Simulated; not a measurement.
# How the atoms sit in In₆TeO₁₂

In₆TeO₁₂, trigonal, space group R3̄ (No. 148), a = 9.389 Å and c = 8.938 Å. Cell and atoms were relaxed with LDA.

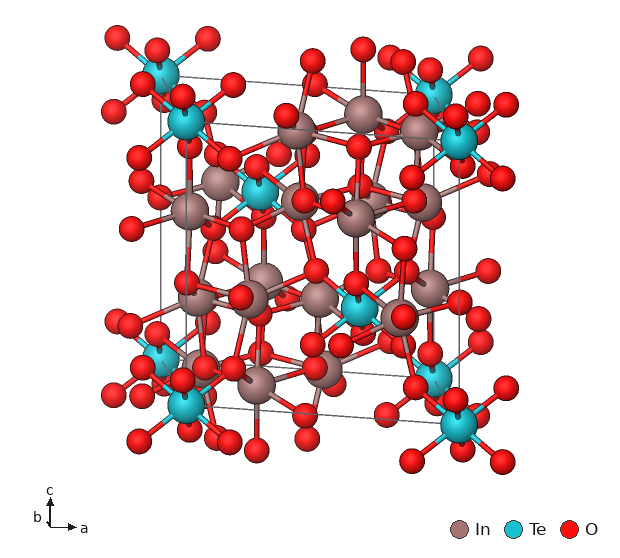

Thin lines mark the conventional cell. Atoms beyond the cell are drawn where they complete the neighbours of those inside.

## Exercises

1. How many O atoms surround each In, and how far away?
2. By how many O atoms is Te surrounded, and in which shape?

## Answers

1. Six O, two at 2.06–2.10 Å and four at 2.21–2.27 Å.
2. Six O, at the corners of an octahedron, 1.93 Å away.

The run says nothing on whether this crystal structure is the stable one.

Cost of the run (cell relaxation, LDA, In6TeO12, 19 atoms, k-mesh 5×5×5, cutoff 420 eV): 23 s of wall time on 4 threads of AMD EPYC 9R45 (Zen 5), shared host.
